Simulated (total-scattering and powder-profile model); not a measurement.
# Reading crystallite size from peak widths: Cs₂HgI₄

Cs₂HgI₄ (space group P2₁/m, No. 11); a = 8.065 Å, b = 8.479 Å, c = 11.059 Å and β = 110.0° (computed by DFT). The lines were simulated for neutrons of 1.5402 Å with everything equal but the crystallites: large ones, ones of 100 nm and 5 nm, and ones with a microstrain of 0.4 %. The left panel shows the shape that the simulation gives one line, without its neighbours; the right one shows the widths of all lines.

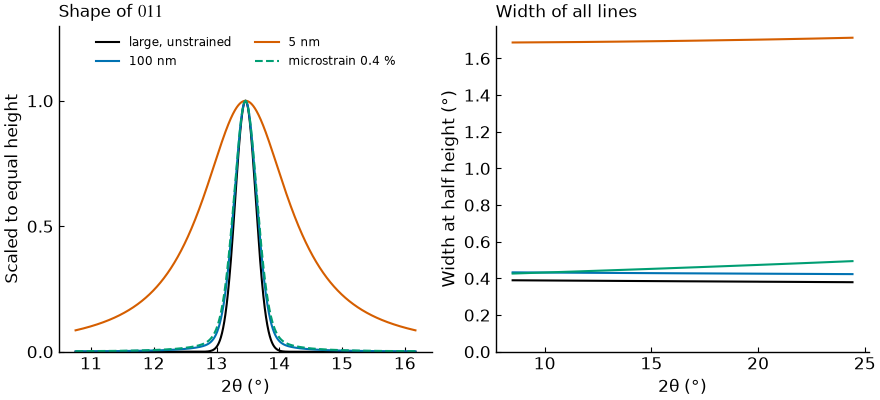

(011) at 13.5° is 0.387° wide for large, unstrained crystallites, which is the instrument's share, and 1.692° for crystallites of 5 nm. Scherrer's formula D = 0.9λ/(β cos θ), with the difference of 1.305° as β, gives 6.1 nm against the 5 nm put in; the two widths don't simply add, since the instrument's part is Gaussian and that of the size Lorentzian. Microstrain, a spread of the lattice constants, broadens lines by 4ε tan θ and so acts most at high angles (0.427° to 0.494° wide over this range at 0.4 %), while the size broadens them by 1/cos θ, nearly evenly at low angles. That difference tells the two apart. The structure is taken as given: this run doesn't tell whether it is the form that the compound takes at room conditions.

Measured cost of a run of the study that this comes from (pymatgen, X-ray powder pattern, Cs2HgI4): 1.2 s on 1 thread of Arm Neoverse V2, shared host.
